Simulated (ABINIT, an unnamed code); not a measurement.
# BAs (F-43m): elastic constants by linear response, part 2 of 4

Aim: elastic and dielectric response of BAs (F-43m).

ABINIT 10.8.3; DFT LDA, scalar-relativistic, plane waves, PseudoDojo norm-conserving pseudopotentials.

So far. Step 3 (Relaxation): The volume changes by -2.8 % in this run and stands -2.8 % from the first cell. The relaxed cell has a = 4.732 Å (conventional setting).

### 6. Linear response at Γ

The derivative of the wavefunctions by k comes first, since the response to a field is built on it; then the field and the displacements that symmetry doesn't supply are solved at q = 0. Strain perturbations add the elastic and piezoelectric tensors.

It reads the wavefunctions written in step 4.

Contents of dfpt_gamma.abi:

```
ndtset 2

# common to the responses
getwfk_filepath "gso_WFK"
kptopt 2
nqpt 1
qpt 0.0 0.0 0.0
asr 0
chneut 0

# d/dk
rfelfd1 2
rfdir1 1 1 1
iscf1 -3
tolwfr1 1.0d-20

# displacements, field, strain
rfphon2 1
rfatpol2 1 2
rfdir2 1 1 1
rfelfd2 3
getddk2 1
rfstrs2 3
tolvrs2 1.0d-10
prtwf2 0

# basis, mesh and filling
ecut 47.0
ecutsm 3.0
ngkpt 8 8 8
nshiftk 4
shiftk 
    0.5 0.5 0.5
    0.5 0.0 0.0
    0.0 0.5 0.0
    0.0 0.0 0.5
istwfk *1
occopt 1
nband 9
nstep 100
diemac 9.0
prtebands 0
prtgsr 0
useylm 1

# cell and atoms
acell 6.323207134 6.323207134 6.323207134
rprim 
    -0.7071067812 0.0 0.7071067812
    0.0 0.7071067812 0.7071067812
    -0.7071067812 0.7071067812 0.0
ntypat 2
znucl 5 33
natom 2
typat 1 2
xred 
    0.0 0.0 0.0
    0.25 0.25 0.25
pp_dirpath "./pseudo"
pseudos "B.upf, As.upf"
```

Launch:

```sh
$ OMP_NUM_THREADS=1 mpirun -n 8 abinit dfpt_gamma.abi > dfpt_gamma.log
```

Numbers of over 12 decimals in the logs are rounded to 6 here.

dfpt_gamma.abo, the main output file:

```text
[banners, grids, parts of the stress and lines that vanish by symmetry left out]
- input  file    -> dfpt_gamma.abi
- output file    -> dfpt_gamma.abo
- root for input  files -> dfpt_gammai
[...]
DATASET    1 : space group F-4 3 m (#216); Bravais cF (face-center cubic)
[...]
nfft =       64000          nkpt =        1024
[...]
DATASET    2 : space group F-4 3 m (#216); Bravais cF (face-center cubic)
[...]
nfft =       64000          nkpt =        1024
[...]
== DATASET  1 ==================================================================
[...]
cutoff_energies: {ecut:  47.0, pawecutdg:  -1.0, }
[...]
- 33.00000  15.00000  180309                  znucl, zion, pspdat
[...]
Perturbation : derivative vs k along direction   1
[...]
-ETOT  1  -60.890230255229     -6.089E+01 2.276E+00 0.000E+00
 ETOT  2  -61.043661367262     -1.534E-01 1.311E-01 0.000E+00
 ETOT  3  -61.046658453414     -2.997E-03 2.943E-03 0.000E+00
 ETOT  4  -61.046757265900     -9.881E-05 1.018E-04 0.000E+00
 ETOT  5  -61.046761444574     -4.179E-06 1.346E-05 0.000E+00
[...]
At SCF step   19   max residual=  1.00E-20 < tolwfr=  1.00E-20 =>converged.
[...]
Perturbation : derivative vs k along direction   2
[...]
-ETOT  1  -60.890230254865     -6.089E+01 2.276E+00 0.000E+00
[...]
At SCF step   19   max residual=  1.00E-20 < tolwfr=  1.00E-20 =>converged.
[...]
Perturbation : derivative vs k along direction   3
[...]
-ETOT  1  -60.890230254500     -6.089E+01 2.276E+00 0.000E+00
[...]
At SCF step   19   max residual=  1.00E-20 < tolwfr=  1.00E-20 =>converged.
[...]
1        1       1.4374079174   -0.0000000000
     1        2      -0.7187039587   -0.0000000000
     1        3      -0.7187039587    0.0000000000
     2        1      -0.7187039587   -0.0000000000
     2        2       1.4374079174    0.0000000000
     2        3       0.7187039587    0.0000000000
     3        1      -0.7187039587    0.0000000000
     3        2       0.7187039587    0.0000000000
     3        3       1.4374079174   -0.0000000000
[...]
== DATASET  2 ==================================================================
[...]
cutoff_energies: {ecut:  47.0, pawecutdg:  -1.0, }
[...]
Perturbation : displacement of atom   1   along direction   1
[...]
-ETOT  1   7.834003     -2.370E+02 1.123E+00 2.256E+03
[...]
At SCF step    9       vres2   =  2.19E-11 < tolvrs=  1.00E-10 =>converged.
[...]
Perturbation : displacement of atom   2   along direction   1
[...]
-ETOT  1   15.447930218082     -3.776E+04 3.426E+01 7.338E+01
[...]
At SCF step   10       vres2   =  4.87E-11 < tolvrs=  1.00E-10 =>converged.
[...]
Perturbation : homogeneous electric field along direction   1
[...]
-ETOT  1  -174.74614986149     -1.747E+02 6.521E+01 2.055E+04
[...]
At SCF step   11       vres2   =  6.48E-12 < tolvrs=  1.00E-10 =>converged.
[...]
-ETOT  1   15.826556304028     -2.162E+02 2.204E+01 5.077E+04
[...]
At SCF step   10       vres2   =  1.20E-11 < tolvrs=  1.00E-10 =>converged.
[...]
-ETOT  1   15.826602716916     -2.162E+02 2.204E+01 5.077E+04
[...]
-ETOT  1   15.827497932661     -2.162E+02 2.204E+01 5.077E+04
[...]
-ETOT  1   4.385628     -1.371E+02 5.595E+00 1.531E+04
[...]
-ETOT  1   4.384955     -1.371E+02 5.595E+00 1.531E+04
[...]
At SCF step    9       vres2   =  8.13E-11 < tolvrs=  1.00E-10 =>converged.
[...]
-ETOT  1   4.385474     -1.371E+02 5.595E+00 1.531E+04
[...]
ETOT  8   1.076618     -1.470E-09 3.360E-09 1.541E-08
 ETOT  9   1.076618     -7.086E-11 1.841E-10 7.845E-11
 At SCF step    9       vres2   =  7.85E-11 < tolvrs=  1.00E-10 =>converged.
[...]
Dielectric tensor, in cartesian coordinates,
[...]
1    4   1    4         9.6011524859        -0.0000000000
   1    4   2    4        -0.0000000000        -0.0000000000
   1    4   3    4        -0.0000000000        -0.0000000000
   2    4   1    4        -0.0000000000        -0.0000000000
   2    4   2    4         9.6011524859        -0.0000000000
   2    4   3    4        -0.0000000000        -0.0000000000
   3    4   1    4        -0.0000000000        -0.0000000000
   3    4   2    4        -0.0000000000        -0.0000000000
   3    4   3    4         9.6011524859        -0.0000000000
  Effective charges, in cartesian coordinates,
[...]
1    1   1    4        -0.5381582884         0.0000000000
   2    1   1    4         0.0000000000         0.0000000000
   3    1   1    4        -0.0000000000         0.0000000000
   1    2   1    4         0.5381851989         0.0000000000
   2    2   1    4        -0.0000000000         0.0000000000
[...]
Effective charges, in cartesian coordinates,
[...]
Rigid-atom elastic tensor , in cartesian coordinates,
[...]
Rigid-atom proper piezoelectric tensor, in cartesian coordinates,
[...]
2    4   2    6        -0.0001025446         0.0000000000
   2    4   3    6         0.0000000000         0.0000000000
   3    4   1    5         0.0000000000         0.0000000000
   3    4   2    5        -0.0000000000         0.0000000000
   3    4   3    5        -0.0000000000         0.0000000000
   3    4   1    6         0.0000000000         0.0000000000
   3    4   2    6         0.0000000000         0.0000000000
   3    4   3    6        -0.0001025420         0.0000000000
  Phonon wavevector (reduced coordinates) :  0.00000  0.00000  0.00000
 Phonon energies in Hartree :
[...]
Phonon frequencies in cm-1    :
-  1.287417E+00  1.287417E+00  1.287418E+00  7.004632E+02  7.004632E+02
-  7.004632E+02
  Phonon at Gamma, with non-analyticity in the
[...]
Phonon energies in Hartree :
[...]
Phonon frequencies in cm-1    :
-  1.287417E+00  1.287417E+00  1.287418E+00  7.004632E+02  7.004632E+02
-  7.046838E+02
  Phonon at Gamma, with non-analyticity in the
[...]
Phonon energies in Hartree :
[...]
Phonon frequencies in cm-1    :
-  1.287417E+00  1.287418E+00  1.287418E+00  7.004632E+02  7.004632E+02
-  7.046838E+02
  Phonon at Gamma, with non-analyticity in the
[...]
Phonon energies in Hartree :
[...]
Phonon frequencies in cm-1    :
-  1.287417E+00  1.287418E+00  1.287418E+00  7.004632E+02  7.004632E+02
-  7.046838E+02
[...]
fcart2     0.0000000000E+00  0.0000000000E+00  0.0000000000E+00
           strten2     0.0000000000E+00  0.0000000000E+00  0.0000000000E+00
================================================================================
```

Read from the output:

```
miss of the charge sum rule                                       : 2.69e-5 e
largest acoustic frequency at the zone centre before the sum rule : 1.29 cm⁻¹
highest optical zone-centre mode (no LO-TO term)                  : 700.5 cm⁻¹
lowest optical zone-centre mode                                   : 700.5 cm⁻¹
mean high-frequency dielectric constant                           : 9.601
largest Born charge in size (third of the trace)                  : 0.5382 e
```

Born charge (rows field, columns displacement), before the sum rule (e), principal values of the symmetric part by kind of site:

| atom | atoms with these values | low | middle | high | mean |
| --- | --- | --- | --- | --- | --- |
| B1 | 1 | -0.5382 | -0.5382 | -0.5382 | -0.5382 |
| As2 | 1 | 0.5382 | 0.5382 | 0.5382 | 0.5382 |

In full for As2:

```
0.5382 0.0000 0.0000
0.0000 0.5382 0.0000
0.0000 0.0000 0.5382
```

High-frequency dielectric tensor:

```
9.60 0.00 0.00
0.00 9.60 0.00
0.00 0.00 9.60
```

The acoustic modes at Γ come out as far as 1.3 cm⁻¹ from zero, where they should vanish, a small numerical error; the Born charges miss their sum rule by 2.7e-5 e, which is good.

### 7. Zone-centre analysis

anaddb reads the merged derivatives, imposes the acoustic sum rule and charge neutrality, and adds the LO-TO term along chosen directions. Relaxed-ion constants follow from the clamped ones, the internal strain and the force constants.

Contents of anaddb.abi:

```
ddb_filepath "gamma_DDB"
output_file "anaddb.abo"
outdata_prefix "anaddb"
asr 1
chneut 1
enunit 2
eivec 1
nph1l 1
qph1l 0.0 0.0 0.0 1.0
dieflag 3
nph2l 3
qph2l 
    1.0 0.0 0.0 0.0
    0.0 0.0 1.0 0.0
    1.0 1.0 1.0 0.0
elaflag 3
instrflag 1
piezoflag 3
```

Contents of mrgddb.in:

```
gamma_DDB
merged
2
dfpt_gammao_DS2_DDB
gso_DDB
```

Launch:

```sh
$ mrgddb < mrgddb.in > mrgddb.log
$ OMP_NUM_THREADS=1 anaddb anaddb.abi > anaddb.log
```

anaddb.abo, the main output file:

```text
[banners, grids, parts of the stress and lines that vanish by symmetry left out]
-outvars_anaddb: echo values of input variables ----------------------

 Flags :
[...]
Dielectric Tensor and Effective Charges
[...]
Effective charge tensors after
[...]
Phonon wavevector (reduced coordinates) :  0.00000  0.00000  0.00000
 Phonon energies in Hartree :
[...]
Phonon energies in meV     :
-  0.000000E+00  0.000000E+00  0.000000E+00  8.684636E+01  8.684636E+01
-  8.684636E+01
 Phonon frequencies in cm-1    :
-  0.000000E+00  0.000000E+00  0.000000E+00  7.004631E+02  7.004631E+02
-  7.004631E+02
 Phonon frequencies in Thz     :
-  0.000000E+00  0.000000E+00  0.000000E+00  2.099936E+01  2.099936E+01
-  2.099936E+01
 Phonon energies in Kelvin  :
-  0.000000E+00  0.000000E+00  0.000000E+00  1.007810E+03  1.007810E+03
-  1.007810E+03
[...]
-  1  0.00000000E+00  3.04072574E-07  2.52957062E-03
-     0.00000000E+00  0.00000000E+00  0.00000000E+00
-  2  0.00000000E+00  3.04072707E-07  2.52957172E-03
-     0.00000000E+00  0.00000000E+00  0.00000000E+00
[...]
-  1  0.00000000E+00  2.52957061E-03 -3.04072575E-07
-     0.00000000E+00  0.00000000E+00  0.00000000E+00
-  2  0.00000000E+00  2.52957172E-03 -3.04072707E-07
-     0.00000000E+00  0.00000000E+00  0.00000000E+00
[...]
-  1  2.52957063E-03  0.00000000E+00  0.00000000E+00
-     0.00000000E+00  0.00000000E+00  0.00000000E+00
-  2  2.52957173E-03  0.00000000E+00  0.00000000E+00
-     0.00000000E+00  0.00000000E+00  0.00000000E+00
[...]
-  1  7.16057367E-07 -1.01042875E-06  6.65913091E-03
-     0.00000000E+00  0.00000000E+00  0.00000000E+00
-  2 -1.03325261E-07  1.45802303E-07 -9.60895688E-04
-     0.00000000E+00  0.00000000E+00  0.00000000E+00
[...]
-  1  1.54645243E-06  6.65913077E-03  1.01026243E-06
-     0.00000000E+00  0.00000000E+00  0.00000000E+00
-  2 -2.23149160E-07 -9.60895668E-04 -1.45778305E-07
-     0.00000000E+00  0.00000000E+00  0.00000000E+00
[...]
-  1  6.65913081E-03 -1.54634377E-06 -7.16291992E-07
-     0.00000000E+00  0.00000000E+00  0.00000000E+00
-  2 -9.60895673E-04  2.23133481E-07  1.03359116E-07
-     0.00000000E+00  0.00000000E+00  0.00000000E+00
[...]
-     1          0.000000     0.000000     0.000000     0.000000
-     2          0.000000     0.000000    -0.000000     0.000000
-     3          0.000000    -0.000000     0.000000     0.000000
-     4         -0.000066     0.000092    -0.609516     0.609516
-     5         -0.000142    -0.609516    -0.000092     0.609516
-     6         -0.609516     0.000142     0.000066     0.609516
[...]
-   1     Real    0.0000E+00  0.0000E+00  0.0000E+00  0.0000E+00  0.0000E+00  0.0000E+00  0.0000E+00
[...]
-   2     Real    0.0000E+00  0.0000E+00  0.0000E+00  0.0000E+00  0.0000E+00  0.0000E+00  0.0000E+00
[...]
-   3     Real    0.0000E+00  0.0000E+00  0.0000E+00  0.0000E+00  0.0000E+00  0.0000E+00  0.0000E+00
[...]
-   4     Real    1.9445E-13  3.8720E-13  1.6817E-05 -2.7439E-13  1.8084E-09 -2.5518E-09  1.6817E-05
[...]
-   5     Real    9.0697E-13  1.6817E-05  3.8707E-13  3.9055E-09  5.9250E-13  2.5514E-09  1.6817E-05
[...]
-   6     Real    1.6817E-05  9.0684E-13  1.9458E-13 -3.9052E-09 -1.8090E-09  4.2006E-13  1.6817E-05
[...]
Phonon at Gamma, with non-analyticity in the
[...]
Phonon energies in Hartree :
[...]
Phonon energies in meV     :
-  0.000000E+00  0.000000E+00  0.000000E+00  8.684636E+01  8.684636E+01
-  8.736967E+01
 Phonon frequencies in cm-1    :
-  0.000000E+00  0.000000E+00  0.000000E+00  7.004631E+02  7.004631E+02
-  7.046839E+02
 Phonon frequencies in Thz     :
-  0.000000E+00  0.000000E+00  0.000000E+00  2.099936E+01  2.099936E+01
-  2.112589E+01
 Phonon energies in Kelvin  :
-  0.000000E+00  0.000000E+00  0.000000E+00  1.007810E+03  1.007810E+03
-  1.013883E+03
[...]
-  1  0.00000000E+00  3.03859599E-07  2.52957062E-03
-     0.00000000E+00  0.00000000E+00  0.00000000E+00
-  2  0.00000000E+00  3.03859732E-07  2.52957172E-03
-     0.00000000E+00  0.00000000E+00  0.00000000E+00
[...]
Phonon at Gamma, with non-analyticity in the
[...]
Phonon energies in Hartree :
[...]
Phonon energies in meV     :
-  0.000000E+00  0.000000E+00  0.000000E+00  8.684636E+01  8.684636E+01
-  8.736967E+01
 Phonon frequencies in cm-1    :
-  0.000000E+00  0.000000E+00  0.000000E+00  7.004631E+02  7.004631E+02
-  7.046839E+02
 Phonon frequencies in Thz     :
-  0.000000E+00  0.000000E+00  0.000000E+00  2.099936E+01  2.099936E+01
-  2.112589E+01
 Phonon energies in Kelvin  :
-  0.000000E+00  0.000000E+00  0.000000E+00  1.007810E+03  1.007810E+03
-  1.013883E+03
[...]
Phonon at Gamma, with non-analyticity in the
[...]
Phonon energies in Hartree :
[...]
Phonon energies in meV     :
-  0.000000E+00  0.000000E+00  0.000000E+00  8.684636E+01  8.684636E+01
-  8.736967E+01
 Phonon frequencies in cm-1    :
-  0.000000E+00  0.000000E+00  0.000000E+00  7.004631E+02  7.004631E+02
-  7.046839E+02
 Phonon frequencies in Thz     :
-  0.000000E+00  0.000000E+00  0.000000E+00  2.099936E+01  2.099936E+01
-  2.112589E+01
 Phonon energies in Kelvin  :
-  0.000000E+00  0.000000E+00  0.000000E+00  1.007810E+03  1.007810E+03
-  1.013883E+03
[...]
-  1  9.41991812E-07 -2.52957046E-03  0.00000000E+00
-     0.00000000E+00  0.00000000E+00  0.00000000E+00
-  2  9.41996624E-07 -2.52957156E-03  0.00000000E+00
-     0.00000000E+00  0.00000000E+00  0.00000000E+00
[...]
-  1  2.52957045E-03  9.42019732E-07  2.94453953E-07
-     0.00000000E+00  0.00000000E+00  0.00000000E+00
-  2  2.52957155E-03  9.42015739E-07  2.94449676E-07
-     0.00000000E+00  0.00000000E+00  0.00000000E+00
[...]
-  1  1.20569840E-03  3.98863547E-03 -5.19433388E-03
-     0.00000000E+00  0.00000000E+00  0.00000000E+00
-  2 -1.73979219E-04 -5.75549975E-04  7.49529194E-04
-     0.00000000E+00  0.00000000E+00  0.00000000E+00
[...]
-  1  5.30178983E-03 -3.69506036E-03 -1.60672947E-03
-     0.00000000E+00  0.00000000E+00  0.00000000E+00
-  2 -7.65034815E-04  5.33187831E-04  2.31846984E-04
-     0.00000000E+00  0.00000000E+00  0.00000000E+00
[...]
Direction                     Dielectric constant
[...]
Elastic Tensor (clamped ion) (unit:10^2GP):
[...]
Elastic Tensor (relaxed ion) (unit:10^2GP):
[...]
Calculation of the tensor related to piezoelectric effetc
[...]
Proper piezoelectric constants (clamped ion) (unit:c/m^2)
[...]
Increase cutoff energy or k-points sampling.
[...]
Proper piezoelectric constants (relaxed ion) (unit:c/m^2)
[...]
0.00000000      0.14125929     -0.00000000
      0.00000000     -0.00000000      0.14125946
-
```

This step gave:

```yaml
miss_of_the_charge_sum_rule: 2.70e-5 e
mean_static_dielectric_constant: 9.717
highest_mode_moved_by_the_lo_to_term: 704.7 cm⁻¹
```

No LO-TO term; unit eigenvectors of the mass-weighted matrix, from anaddb's displacements. The modes at Γ (shares of kinetic energy by element, %):

| mode | frequency (cm⁻¹) | symmetry | B % | As % |
| --- | --- | --- | --- | --- |
| 1 | 0.0 | acoustic | 13 | 87 |
| 2 | 0.0 | acoustic | 13 | 87 |
| 3 | 0.0 | acoustic | 13 | 87 |
| 4 | 700.5 | T2 | 87 | 13 |
| 5 | 700.5 | T2 | 87 | 13 |
| 6 | 700.5 | T2 | 87 | 13 |

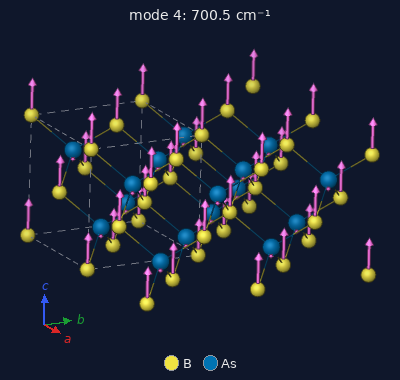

Displacement patterns of mode 4 at Γ; arrows are exaggerated. Bonds to atoms that aren't drawn are left out. 2×2×1 conventional cells are drawn. Some periodic images of atoms are drawn too.

Trace of the oscillator strength, degenerate modes summed. Lines of the infrared spectrum (strongest = 100):

| position (cm⁻¹) | lines merged | IR intensity, relative |
| --- | --- | --- |
| 700 | 3 | 100 |

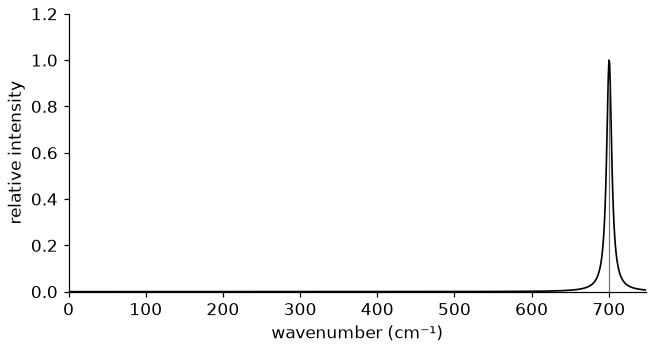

The infrared spectrum, broadened with Lorentzians of width 8 cm⁻¹; bars mark the lines.

Static dielectric tensor (ions relaxed, fixed cell):

```
9.72 0.00 0.00
0.00 9.72 0.00
0.00 0.00 9.72
```

C, clamped ions (GPa):

```
289.5  75.3  75.3   0.0   0.0   0.0
 75.3 289.5  75.3   0.0   0.0   0.0
 75.3  75.3 289.5   0.0   0.0   0.0
  0.0   0.0   0.0 177.2   0.0   0.0
  0.0   0.0   0.0   0.0 177.2   0.0
  0.0   0.0   0.0   0.0   0.0 177.2
```

C, relaxed ions (GPa):

```
289.5  75.3  75.3   0.0   0.0   0.0
 75.3 289.5  75.3   0.0   0.0   0.0
 75.3  75.3 289.5   0.0   0.0   0.0
  0.0   0.0   0.0 156.1   0.0   0.0
  0.0   0.0   0.0   0.0 156.1   0.0
  0.0   0.0   0.0   0.0   0.0 156.1
```

Piezoelectric e, clamped ions (C/m²). Tensor:

| field along | xx | yy | zz | yz | xz | xy |
| --- | --- | --- | --- | --- | --- | --- |
| x | 0 | 0 | 0 | -0.0059 | 0 | 0 |
| y | 0 | 0 | 0 | 0 | -0.0059 | 0 |
| z | 0 | 0 | 0 | 0 | 0 | -0.0059 |

Piezoelectric e, relaxed ions (C/m²). Tensor:

| field along | xx | yy | zz | yz | xz | xy |
| --- | --- | --- | --- | --- | --- | --- |
| x | 0 | 0 | 0 | 0.1413 | 0 | 0 |
| y | 0 | 0 | 0 | 0 | 0.1413 | 0 |
| z | 0 | 0 | 0 | 0 | 0 | 0.1413 |

The rule moves no optical mode by more than 0.1 cm⁻¹.

(Part 2 of 4 ends here.)

[Host names and launcher messages were left out of these logs when they were recorded.]

[Logs are printed without paths, hosts, clocks, repeated set-up lines and the standing remarks that a program may print on its own settings, such as how far it seeks lower states.]

[Hosts, paths, dates, database ids (printed as entryN), source tags and the programs' standing remarks are cut or masked in the printed files.]
